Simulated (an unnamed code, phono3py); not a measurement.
# Phonon transport in BaO (Fm-3m), part 2 of 3

How well does the lattice of BaO conduct heat?

What experiment has found for this phase:
- thermal conductivity 2.3 W/m/K near room temperature (given in “Combining the AFLOW GIBBS and Elastic Libraries to efficiently and robustly screen thermo-mechanical properties of solids”, 2017, arXiv:1611.05714)
- thermal conductivity 2.3 W/m/K near room temperature (given in “Predicting the lattice thermal conductivity of solids by solving the Boltzmann transport equation: AFLOW - AAPL an automated, accurate and efficient framework”, 2017, arXiv:1611.05481)

unnamed code; DFT LDA, scalar-relativistic, plane waves, PAW.

So far. Step 2 (A first coarse run): The start is under -2.9 GPa at this level and looks like an insulator or semiconductor on this mesh. Step 4 (Relaxing to small residual forces and stress): The residual pressure is -0.0066 GPa, small enough for phonons. The relaxed cell has a = 5.434 Å (conventional setting).

The database entry behind the starting cell differs from later determinations by our own check (about 0.7 % short), so it need not match the best structure at ambient conditions.

## (5) Third-order constants and the Boltzmann equation

Pairs of atoms inside the cutoff are displaced in a supercell, the forces give the cubic constants, and these give the three-phonon rates of the Boltzmann equation.

File input.yaml:

```yaml
crystal:
  lattice:
    - [0.0, 2.7170090066, 2.7170090066]
    - [2.7170090066, 0.0, 2.7170090066]
    - [2.7170090066, 2.7170090066, 0.0]
  atoms:
    - { symbol: Ba, position: [0.0, 0.0, 0.0] }
    - { symbol: O, position: [0.5, 0.5, 0.5] }
kpoints:
  mp_grid: { grid: [6, 6, 6] }
hamiltonian:
  xc: lda
scf:
  occupations: { method: fixed }
output:
  eigenvalues: true
phonons:
  method: fd
  dielectric: true
  qmesh: [6, 6, 6]
  temperatures: { t_max: 1000, t_step: 50 }
  qpath:
    path:
      - [[0.0, 0.0, 0.0], [0.5, 0.0, 0.5], [0.625, 0.25, 0.625]]
      - [[0.375, 0.375, 0.75], [0.0, 0.0, 0.0], [0.5, 0.5, 0.5], [0.5, 0.25, 0.75], [0.5, 0.0, 0.5]]
    npoints: 10
  third_order: { supercell: [3, 3, 3], pair_cutoff: 4.856 }
  lattice_thermal_conductivity:
    qmesh: [19, 19, 19]
    temperatures: [100.0, 150.0, 200.0, 300.0, 400.0, 500.0, 600.0, 800.0]
    isotope_mass_variance:
      - { species: Ba, variance: 6.237e-05 }
      - { species: O, variance: 3.359e-05 }
```

Started as:

```bash
$ dft run input.yaml --threads 16 --pin off --max-ram 30720MiB --backend cpu --events-out ev --progress --plain --runs-dir out
```

Numbers of over 12 decimals in the logs are rounded to 6 here.

What it wrote:

```text
Warning: phonons.dielectric: true without phonons.rigid_motions: the static dielectric tensor ε⁰ will be withheld (ε∞, Z* and the rows of modes are given); for a crystal or a slab, whose only rigid motions are the translations, set phonons.rigid_motions: translations
Warning: phonons.third_order: as it is cut ahead of every solve, the batch solves 107 displaced supercells where 65 would do. It runs under 48 of the 1296 operations that the crystal's space group holds on the batch's supercell: the run's FFT boxes carry no more. The force constants lose no accuracy. For the smaller batch, try basis.xc_grid above 1 where it is 1, a denser FFT box (accuracy: high where it is lower, or a larger basis.ecutrho_ratio), or the same crystal shifted so that one of its atoms lies at the cell's origin: each can bring back operations that the batch needs, and none is sure to; [rest of the remark cut]
[...]
Crystal: 12 atoms, lattice volume = 240.688 Å³
Basis set: ecut = 420 eV, 4661 PW (Γ), FFT grids on a1, −a1+a2+a3, −a1+a3
Bands: 60, of which v1, the nominal top of the filled ones, is band 48 counted from 1 (47 counted from 0)
Symmetry: 24 space group operations
k-points: 16 of 36
[...]
SCF iter   1: F=—  HF=-38025.609811 eV  |F-HF|=—  |Δ(HF+E_count)|=         —  Δρ=2.31e-8  dr2=1.02e-12  ethr=1.00e-12  ⟨swp⟩=3.0  Hψ=2439  notcnv=0
[...]
SCF iter   2: F=-38025.609811 eV  HF=-38025.609811 eV  |F-HF|=2.91e-11  |Δ(HF+E_count)|=  1.46e-11  Δρ=1.25e-8  dr2=2.61e-13  ethr=1.00e-12  ⟨swp⟩=3.0  Hψ=2383  notcnv=0
SCF 1 converged in 2 iterations: F = -38025.609811 eV  dr2 = 2.61e-13
[...]
Crystal: 2 atoms, lattice volume = 40.115 Å³
Basis set: ecut = 420 eV, 749 PW (Γ), exchange–correlation on 54×54×54 points (8 copies of the dense FFT grid, shifted against one another)
Bands: 12, of which v1, the nominal top of the filled ones, is band 8 counted from 1 (7 counted from 0)
Symmetry: 48 space group operations
k-points: 30 of 216 (irreducible under 8 space group operations, time reversal used)
[...]
SCF iter   5: F=-6337.601635 eV  HF=-6337.601635 eV  |F-HF|=5.73e-11  |Δ(HF+E_count)|=  1.55e-11  Δρ=4.20e-7  dr2=6.29e-11  ethr=1.00e-12  ⟨swp⟩=6.3  Hψ=2034  notcnv=0
SCF 2 converged in 5 iterations: F = -6337.601635 eV  dr2 = 6.29e-11
[...]
NSCF: frozen V_eff on 2 k-points
DFPT response loops at Γ: preconditioner auto → none (the input reference at scf.mixing.eps_inf says where Resta's filter doesn't serve); β = 0.50; Broyden in place of MSR1
Symmetry: 2 space group operations
k-points: 16 of 36 (time reversal used)
[...]
SCF iter   1: F=—  HF=-38025.609897 eV  |F-HF|=—  |Δ(HF+E_count)|=         —  Δρ=8.42e-5  dr2=3.89e-5  ethr=1.86e-8  ⟨swp⟩=3.0  Hψ=3912  notcnv=0  defer=113
eigensolver tolerance schedule calibrated: the retry pair's looser diagonalisation under-reported the residual by θ = 0.54 (0.10/decade); ethr = c·dr2/N_el runs at the constant in force after the calibration composes with the one it found (an armed cap, an earlier calibration), c = 9.3e-2
SCF iter   2: F=—  HF=-38025.609891 eV  |F-HF|=—  |Δ(HF+E_count)|=   6.98e-6  Δρ=4.74e-5  dr2=7.96e-6  ethr=1.86e-8  ⟨swp⟩=2.0  Hψ=1510  notcnv=0  defer=89
[...]
SCF iter   9: F=-38025.609794 eV  HF=-38025.609794 eV  |F-HF|=0.00e0  |Δ(HF+E_count)|=    0.00e0  Δρ=2.94e-8  dr2=1.84e-12  ethr=1.00e-12  ⟨swp⟩=5.1  Hψ=4138  notcnv=0
SCF 3 converged in 9 iterations: F = -38025.609794 eV  dr2 = 1.84e-12
[...]
Symmetry: 1 space group operations
k-points: 20 of 36 (time reversal used)
[...]
SCF iter   8: F=-38025.609798 eV  HF=-38025.609798 eV  |F-HF|=7.28e-12  |Δ(HF+E_count)|=    0.00e0  Δρ=4.65e-8  dr2=4.95e-12  ethr=1.00e-12  ⟨swp⟩=4.2  Hψ=5310  notcnv=0
SCF 4 converged in 8 iterations: F = -38025.609798 eV  dr2 = 4.95e-12
[...]
SCF iter   8: F=-38025.609801 eV  HF=-38025.609801 eV  |F-HF|=0.00e0  |Δ(HF+E_count)|=  2.91e-11  Δρ=1.32e-8  dr2=3.90e-13  ethr=1.00e-12  ⟨swp⟩=5.0  Hψ=4447  notcnv=0
SCF 5 converged in 8 iterations: F = -38025.609801 eV  dr2 = 3.90e-13
[...]
SCF iter   4: F=-38025.609801 eV  HF=-38025.609801 eV  |F-HF|=2.18e-11  |Δ(HF+E_count)|=  7.28e-12  Δρ=3.50e-8  dr2=2.45e-12  ethr=1.00e-12  ⟨swp⟩=4.2  Hψ=4252  notcnv=0
SCF 6 converged in 4 iterations: F = -38025.609801 eV  dr2 = 2.45e-12
[...]
SCF iter   8: F=-38025.609802 eV  HF=-38025.609802 eV  |F-HF|=7.28e-12  |Δ(HF+E_count)|=  1.46e-11  Δρ=2.67e-8  dr2=8.40e-13  ethr=1.00e-12  ⟨swp⟩=4.5  Hψ=5506  notcnv=0
SCF 7 converged in 8 iterations: F = -38025.609802 eV  dr2 = 8.40e-13
[...]
SCF 8 converged in 4 iterations: F = -38025.609802 eV  dr2 = 1.60e-12
Basis set: ecut = 420 eV, 4705 PW (Γ), FFT grids on a1, a2, −3a1−3a2+a3
[...]
SCF 9 converged in 2 iterations: F = -38025.609810 eV  dr2 = 3.19e-12
[...]
SCF 10 converged in 8 iterations: F = -38025.609796 eV  dr2 = 2.87e-12
[...]
SCF 11 converged in 8 iterations: F = -38025.609802 eV  dr2 = 7.18e-13
Basis set: ecut = 420 eV, 4671 PW (Γ), FFT grids on a1, a1+a2, 2a1+a3
k-points: 15 of 36
[...]
SCF 12 converged in 2 iterations: F = -38025.609814 eV  dr2 = 1.60e-13
[...]
SCF 13 converged in 8 iterations: F = -38025.609798 eV  dr2 = 5.02e-12
k-points: 15 of 36 (time reversal used)
[...]
SCF 14 converged in 8 iterations: F = -38025.609798 eV  dr2 = 2.94e-12
[...]
SCF 15 converged in 8 iterations: F = -38025.609804 eV  dr2 = 7.68e-13
[...]
SCF 16 converged in 4 iterations: F = -38025.609804 eV  dr2 = 1.91e-12
[...]
SCF 17 converged in 8 iterations: F = -38025.609805 eV  dr2 = 6.05e-13
[...]
SCF 18 converged in 4 iterations: F = -38025.609805 eV  dr2 = 1.62e-12
Basis set: ecut = 420 eV, 4701 PW (Γ), FFT grids on a1, 2a1+a2−a3, −a1+a3
k-points: 13 of 36
[...]
SCF 19 converged in 2 iterations: F = -38025.609812 eV  dr2 = 3.02e-13
k-points: 13 of 36 (time reversal used)
[...]
SCF 159 converged in 8 iterations: F = -171115.241644 eV  dr2 = 3.69e-10
[...]
SCF iter   8: F=-171115.240997 eV  HF=-171115.240997 eV  |F-HF|=1.16e-10  |Δ(HF+E_count)|=   1.66e-9  Δρ=2.02e-7  dr2=3.87e-10  ethr=1.00e-12  ⟨swp⟩=5.1  Hψ=7682  notcnv=0
SCF 160 converged in 8 iterations: F = -171115.240997 eV  dr2 = 3.87e-10
[...]
SCF iter   9: F=-171115.240546 eV  HF=-171115.240546 eV  |F-HF|=4.95e-10  |Δ(HF+E_count)|=  4.37e-10  Δρ=2.57e-7  dr2=6.40e-10  ethr=1.00e-12  ⟨swp⟩=4.8  Hψ=5749  notcnv=0
SCF 161 converged in 9 iterations: F = -171115.240546 eV  dr2 = 6.40e-10
[...]
SCF iter   9: F=-171115.240089 eV  HF=-171115.240089 eV  |F-HF|=1.75e-10  |Δ(HF+E_count)|=  9.31e-10  Δρ=2.19e-7  dr2=4.68e-10  ethr=1.00e-12  ⟨swp⟩=3.2  Hψ=6716  notcnv=0
SCF 162 converged in 9 iterations: F = -171115.240089 eV  dr2 = 4.68e-10
[...]
SCF iter   9: F=-171115.240344 eV  HF=-171115.240344 eV  |F-HF|=2.91e-10  |Δ(HF+E_count)|=  7.57e-10  Δρ=2.29e-7  dr2=5.12e-10  ethr=1.00e-12  ⟨swp⟩=3.1  Hψ=8563  notcnv=0
SCF 163 converged in 9 iterations: F = -171115.240344 eV  dr2 = 5.12e-10
[...]
SCF iter   9: F=-171115.240290 eV  HF=-171115.240290 eV  |F-HF|=4.37e-10  |Δ(HF+E_count)|=  5.53e-10  Δρ=2.60e-7  dr2=6.63e-10  ethr=1.00e-12  ⟨swp⟩=4.8  Hψ=7667  notcnv=0
SCF 164 converged in 9 iterations: F = -171115.240290 eV  dr2 = 6.63e-10
[...]
SCF iter   9: F=-171115.240145 eV  HF=-171115.240145 eV  |F-HF|=3.20e-10  |Δ(HF+E_count)|=  5.24e-10  Δρ=2.25e-7  dr2=4.87e-10  ethr=1.00e-12  ⟨swp⟩=4.8  Hψ=5736  notcnv=0
SCF 165 converged in 9 iterations: F = -171115.240145 eV  dr2 = 4.87e-10
[...]
SCF iter   9: F=-171115.240496 eV  HF=-171115.240496 eV  |F-HF|=4.37e-10  |Δ(HF+E_count)|=  4.66e-10  Δρ=2.61e-7  dr2=6.68e-10  ethr=1.00e-12  ⟨swp⟩=5.3  Hψ=6308  notcnv=0
SCF 166 converged in 9 iterations: F = -171115.240496 eV  dr2 = 6.68e-10
SCF converged after 2 iterations
Free energy (F): -38025.609811 eV
[...]
Internal energy: -38025.609811 eV  (E = F + TS)
E sigma→0 (E₀):  -38025.609811 eV
Fermi energy:    9.015297 eV
[...]
--- Band table (eV; the first three rows and the last of 16) ---
  k-point 0: bands = [... 44 lower, 8.3720, 8.6864, 8.6864, 9.0153, 10.6996, 12.6120, 13.3480, 13.3480, ... 8 higher]
  k-point 1: bands = [... 44 lower, 8.3811, 8.5490, 8.5490, 8.7187, 11.1577, 12.4377, 13.0259, 13.1288, ... 8 higher]
  k-point 2: bands = [... 44 lower, 8.3260, 8.3260, 8.5820, 8.5820, 11.5123, 11.5123, 13.2335, 13.2335, ... 8 higher]
  k-point 15: bands = [... 44 lower, 8.6661, 8.6661, 8.8670, 8.8670, 12.0255, 12.0255, 12.3958, 12.3958, ... 8 higher]
--- Phonons: 42 displaced members + 10 references (amplitude of the first 0.0025 Å, Σ member SCF iterations 305) ---
  ASR residual: 5.310e-4 → 0.000e0 eV/Å²; symmetrization residual: 1.124e-4 eV/Å²
  largest component of a force at the reference: 7.1e-23 eV/Å
  ASR residual per site (eV/Å²): 4.99e-5 5.31e-4
  Γ frequencies (cm⁻¹): 0.00 0.00 0.00 85.12 85.12 85.12
  Unit cell's response to a homogeneous field, on a k mesh of 6×6×6: 1 representative field direction (Σ response iterations 7)
  ε∞ (high-frequency dielectric tensor):
        4.270687    -0.000000     0.000000
        0.000000     4.270687    -0.000000
       -0.000000     0.000000     4.270687
  ε⁰ (static dielectric tensor): not given — the deck does not say what the cell's rigid motions are, and on a molecule in a box or a wire the rigid rotations would enter the sum over the modes at Γ. For a crystal or a slab, whose only rigid motions are the translations, set phonons.rigid_motions: translations.
  Born effective charges Z* (e; rows j = field, columns β = displacement):
    site 0:
         2.79853    0.00000    0.00000
         0.00000    2.79853    0.00000
         0.00000    0.00000    2.79853
    site 1:
        -2.79853   -0.00000   -0.00000
         0.00000   -2.79853   -0.00000
         0.00000   -0.00000   -2.79853
  Z* charge neutrality: 3.120e-5 e pre-enforcement
  k-mesh period / interband length: 23.1 Å / 1.41 Å = 16.40 at k = (0.0000, 0.0000, 0.0000), direct gap 4.240 eV — 14 or more, which is no proof of convergence
  optical modes at Γ without the LO–TO term, one row a degenerate level:
      ω (cm⁻¹)  modes    IR ((D/Å)²/amu)
         85.12      3            37.8278
  optical modes at Γ + LO–TO along q̂ = [1.0000, 0.0000, 0.0000]:
      ω (cm⁻¹)  modes    IR ((D/Å)²/amu)
         85.12      2            25.2185
        405.25      1            12.6093
  optical modes at Γ + LO–TO along q̂ = [0.0000, 1.0000, 0.0000]:
      ω (cm⁻¹)  modes    IR ((D/Å)²/amu)
         85.12      2            25.2185
        405.25      1            12.6093
  optical modes at Γ + LO–TO along q̂ = [0.0000, 0.0000, 1.0000]:
      ω (cm⁻¹)  modes    IR ((D/Å)²/amu)
         85.12      2            25.2185
        405.25      1            12.6093
--- Phonons (by wavevector): 16 wavevectors in 10 supercells ---
  supercell 1 (6 cells, vectors [1, 0, 0], [0, 3, -3], [0, 0, 2] in multiples of the cell's): 6 displaced members by 0.0025 Å; free energy -38025.609811 eV; taken off its force constants: by the sum rule 5.3e-4, by the symmetrisation 5.7e-5 eV/Å²
  symmetry images taken by strict's conditions (phonons.symmetry_images: auto; settled by no image being taken that strict refuses)
[...]
q = [0.0000, 0.0000, 0.0000] (star 1, supercell 1; hermiticity 2.92e-17, symmetrization 4.39e-6): -0.00 -0.00 -0.00 85.12 85.12 85.12
[...]
joined force constants: q→R imaginary residual 2.72e-19
  density of states and harmonic sums: on the 24×24×24 q-mesh, interpolated from the force constants of a 6×6×6 supercell (with the dipole–dipole term)
  largest difference from the sums on the solved wave vectors: F 3.47e-3 eV, S 4.66e-6 and C_V 1.17e-6 eV/K
  zero-point energy: 0.058788 eV/cell   skipped modes (ω ≤ 0): 3   left out of the sums: 3.62e-5 of the cell's modes: C_V's classical limit lies that fraction below 3 k_B per atom; for a crystal, a wire or a layer, F and S can be off by more, and a phonons.interpolated_qmesh denser along its periods is the remedy for the sampling
--- Third-order force constants: 111 member SCFs in a 3×3×3 supercell (pair cutoff 4.856 Å, amplitude 0.03 Å, SCF threshold 1.00e-9 eV, Σ member SCF iterations 968) ---
[...]
sum-rule residual: 5.879e-1 → 1.776e-15 eV/Å³; symmetrization residual: 7.304e-3 eV/Å³; largest sum-rule correction relative to its orbit: 2.511e-1, on the orbit of the block of home site 0 with site 1 of cell (-2, 0, 0) and site 0 of cell (0, 0, 0), whose norm before the correction was 6.516e-1 eV/Å³
--- Lattice thermal conductivity: 19×19×19 mesh (220 irreducible points), tetrahedron method ---
  three-phonon and isotope scattering only; four-phonon, boundary and, in a metal, phonon-electron scattering are left out
  each conductivity is what the modes' populations carry and what the coherences between them add
  conductivity (a third of the tensor's trace), W/(m K), in the relaxation-time approximation and from the full solution:
       T (K)   relaxation time   full solution  iterations             ending  least Ritz value
      100.00            8.8338          9.6152           8          converged          5.232e-1
      150.00            5.9295          6.4386           8          converged          5.228e-1
      200.00            4.6025          4.9935           8          converged          5.228e-1
      300.00            3.2513          3.5221           8          converged          5.229e-1
      400.00            2.5533          2.7604           8          converged          5.230e-1
      500.00            2.1297          2.2970           8          converged          5.230e-1
      600.00            1.8474          1.9877           8          converged          5.230e-1
      800.00            1.4977          1.6036           8          converged          5.230e-1
```

Elapsed: 31 min, on 16 threads of Arm Neoverse N1, shared host; peak memory 10 GiB.

This step gave:

| Item | Value |
| --- | --- |
| Γ frequencies | 0, 0, 0, 85.12, 85.12, 85.12 cm⁻¹ (negative: imaginary) |
| lowest frequency on the path | 0 cm⁻¹ |
| zero-point energy | 0.05879 eV/cell |
| point group | m-3m |
| highest frequency | 405.2 cm⁻¹ |
| Debye temperature from the second moment | 337 K |
| κ at 300 K (relaxation time) | 3.251 W/m/K |
| κ at 300 K (full solution) | 3.522 W/m/K |
| dipole term | run |
| mean free path at half of κ | 3.45 nm |
| share of κ above the three lowest branches | 0.293 |
| third-order blocks | 686 |
| periodic aliases dropped | 168 |
| largest relative sum-rule correction | 0.2511 |
| displaced cells, third order | 111 |

LO-TO term included. The phonon branches at the labelled points (cm⁻¹):

| point | branch 1 | branch 2 | branch 3 | branch 4 | branch 5 | branch 6 |
| --- | --- | --- | --- | --- | --- | --- |
| Γ | 0 | 0 | 0 | 85 | 85 | 405 |
| X | 72 | 72 | 118 | 118 | 132 | 155 |
| U | 78 | 116 | 125 | 162 | 170 | 257 |
| jump to K | 78 | 116 | 125 | 162 | 170 | 257 |
| Γ | 0 | 0 | 0 | 85 | 85 | 405 |
| L | 62 | 62 | 162 | 222 | 222 | 390 |
| W | 98 | 115 | 115 | 156 | 156 | 264 |
| X | 72 | 72 | 118 | 118 | 132 | 155 |

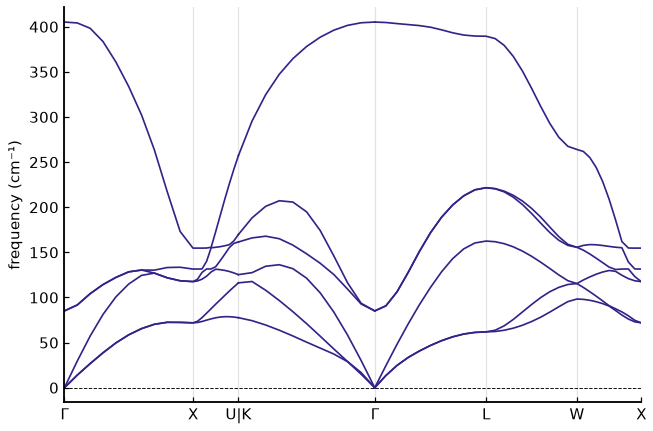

Phonon branches along the path.

W/m/K. Kappa, by row:

```csv
T (K),RTA xx,RTA yy,RTA zz,full xx,full yy,full zz,coherence part xx,coherence part yy,coherence part zz,ending,iterations,least Ritz value
100,8.834,8.834,8.834,9.615,9.615,9.615,0.08134,0.08134,0.08134,converged,8,0.523
150,5.93,5.93,5.93,6.439,6.439,6.439,0.1172,0.1172,0.1172,converged,8,0.523
200,4.602,4.602,4.602,4.994,4.994,4.994,0.1449,0.1449,0.1449,converged,8,0.523
300,3.251,3.251,3.251,3.522,3.522,3.522,0.1882,0.1882,0.1882,converged,8,0.523
400,2.553,2.553,2.553,2.76,2.76,2.76,0.2225,0.2225,0.2225,converged,8,0.523
500,2.13,2.13,2.13,2.297,2.297,2.297,0.2508,0.2508,0.2508,converged,8,0.523
600,1.847,1.847,1.847,1.988,1.988,1.988,0.2748,0.2748,0.2748,converged,8,0.523
800,1.498,1.498,1.498,1.604,1.604,1.604,0.3129,0.3129,0.3129,converged,8,0.523
```

Lattice thermal conductivity against temperature:

| temperature (K) | RTA xx (W/m/K) | full xx (W/m/K) |
| --- | --- | --- |
| 100 | 8.83 | 9.62 |
| 150 | 5.93 | 6.44 |
| 200 | 4.60 | 4.99 |
| 300 | 3.25 | 3.52 |
| 400 | 2.55 | 2.76 |
| 500 | 2.13 | 2.30 |
| 600 | 1.85 | 1.99 |
| 800 | 1.50 | 1.60 |

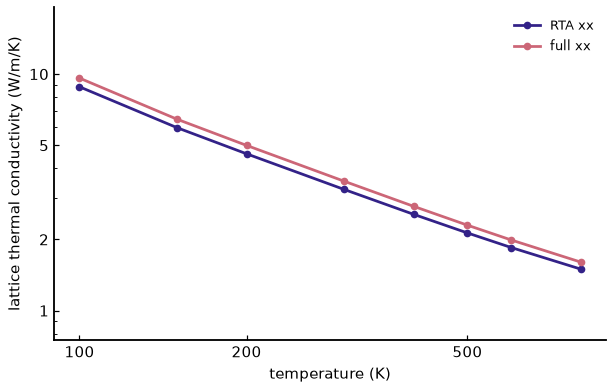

Lattice thermal conductivity against temperature.

The modes has structure finer than the step of the table below, so its rows give means over 50 cm⁻¹, whole bins alone (the curve runs from -10 to 427 cm⁻¹). Peaks (cm⁻¹: height): Ba 75.2: 0.0483, 132.9: 0.0427; O 163.1: 0.0306, 377.4: 0.00848.

Phonopy on the run's constants, 19x19x19 mesh, Gaussian sigma 3.1 cm⁻¹. Table of modes by wavenumber; means over each step; values in 1/cm⁻¹/cell:

```csv
wavenumber (cm⁻¹),Ba,O
50,0.0206,3.3e-4
100,0.0233,0.00209
150,0.0153,0.0198
200,9.4e-5,0.0194
250,4.6e-5,0.00279
300,7.6e-5,0.00488
350,1.8e-4,0.00683
400,2.1e-4,0.00391
```

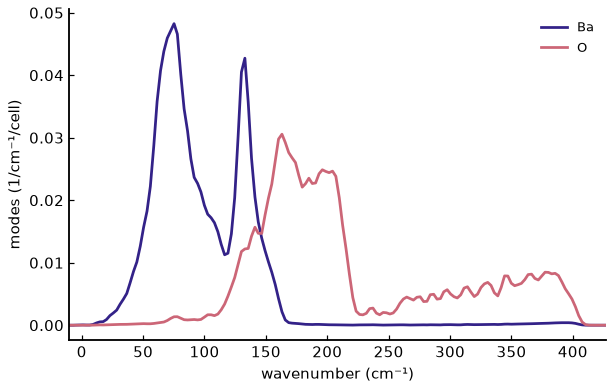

Modes, plotted against wavenumber.

Distinct triplets, nearest first. Third order norms, by row:

| sites | side 1 (Å) | side 2 (Å) | side 3 (Å) | norm of the 27 components (eV/Å³) |
| --- | --- | --- | --- | --- |
| Ba-Ba-Ba | 0 | 0 | 0 | 0 |
| O-O-O | 0 | 0 | 0 | 0 |
| Ba-O-O | 0 | 2.72 | 2.72 | 7.149 |
| Ba-O-Ba | 0 | 2.72 | 2.72 | 9.152 |
| Ba-O-O | 2.72 | 2.72 | 3.84 | 0.958 |
| Ba-O-Ba | 2.72 | 2.72 | 3.84 | 0.827 |
| Ba-Ba-Ba | 0 | 3.84 | 3.84 | 2.076 |
| Ba-Ba-Ba | 3.84 | 3.84 | 3.84 | 0.103 |
| O-O-O | 0 | 3.84 | 3.84 | 1.07 |
| O-O-O | 3.84 | 3.84 | 3.84 | 0.119 |
| Ba-O-O | 2.72 | 3.84 | 4.71 | 0.133 |
| Ba-O-Ba | 2.72 | 3.84 | 4.71 | 0.24 |
| Ba-O-O | 0 | 4.71 | 4.71 | 0.555 |
| Ba-O-Ba | 0 | 4.71 | 4.71 | 0.673 |

Born charge (rows field, columns displacement) (e), principal values of the symmetric part by kind of site:

```csv
atom,atoms with these values,low,middle,high,mean
Ba1,1,2.80,2.80,2.80,2.80
O2,1,-2.80,-2.80,-2.80,-2.80
```

In full for Ba1:

```
2.80 0.00 0.00
0.00 2.80 0.00
0.00 0.00 2.80
```

RTA, 300 K. Kappa by branch, by row:

| branch (by rank) | mean frequency (THz) | mean rms speed (km/s) | median lifetime (ps) | share of kappa |
| --- | --- | --- | --- | --- |
| 1 | 2.03 | 1.1 | 1.22 | 0.154 |
| 2 | 2.46 | 1.77 | 1.96 | 0.344 |
| 3 | 3.89 | 1.55 | 1.1 | 0.209 |
| 4 | 4.9 | 2.54 | 0.158 | 0.054 |
| 5 | 5.44 | 2.45 | 0.126 | 0.045 |
| 6 | 9.72 | 4.43 | 0.392 | 0.195 |

Spectral kappa at 300 K against frequency; read off at these points; values in W/m/K/THz:

```csv
frequency (THz),relaxation time (W/m/K/THz),full solution (W/m/K/THz)
0.25,0.336,0.339
0.75,0.715,0.744
1.75,0.516,0.568
2.75,0.802,0.860
4.25,0.285,0.325
5.75,0.112,0.133
6.75,0.0196,0.0142
8.25,0.0611,0.0626
9.75,0.127,0.144
10.75,0.173,0.188
12.25,3.8e-4,0.00110
```

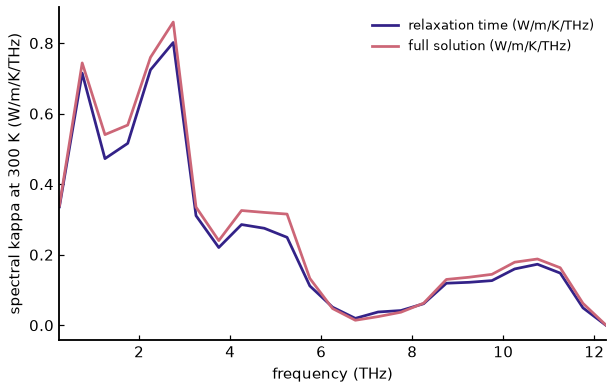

Spectral kappa at 300 K against frequency.

Relaxation-time solution. Share of κ carried by shorter paths against mean free path:

```
mean free path (nm)  100 K  300 K  800 K
              0.316      0  0.011  0.095
              0.464  0.001  0.026  0.183
              0.681  0.003  0.058  0.278
                  1  0.007  0.125  0.439
               1.47  0.018   0.21  0.565
               2.15  0.043  0.341  0.648
               3.16  0.082  0.465  0.721
               4.64   0.13  0.578  0.769
               6.81  0.192  0.662  0.798
                 10  0.272   0.74  0.825
               14.7  0.409  0.772  0.853
               21.5  0.504   0.81  0.874
               31.6  0.601  0.831  0.883
               46.4  0.662  0.851  0.883
               68.1  0.697  0.865  0.899
                100  0.743  0.875  0.952
                147  0.783  0.875      1
                215  0.807    0.9      1
                316  0.827  0.949      1
                464  0.827      1      1
                681  0.849      1      1
               1000   0.86      1      1
               1470      1      1      1
```

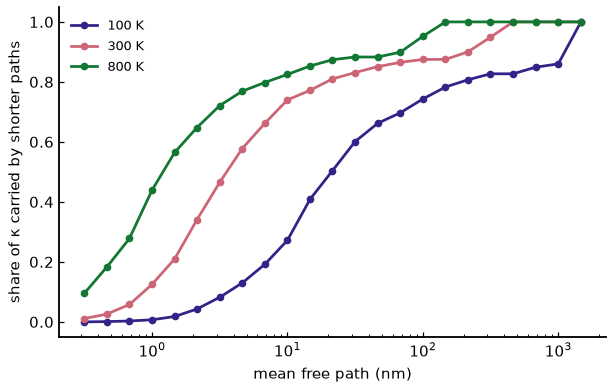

Share of κ carried by shorter paths against mean free path.

[end of part 2 of 3]

[Logs are printed without paths, hosts, clocks, repeated set-up lines and the standing remarks that a program may print on its own settings, such as how far it seeks lower states.]

[Hosts, paths, dates, database ids (printed as entryN), source tags and the programs' standing remarks are cut or masked in the printed files.]

[A step with changed settings may run another functional than the one named; its input shows which.]
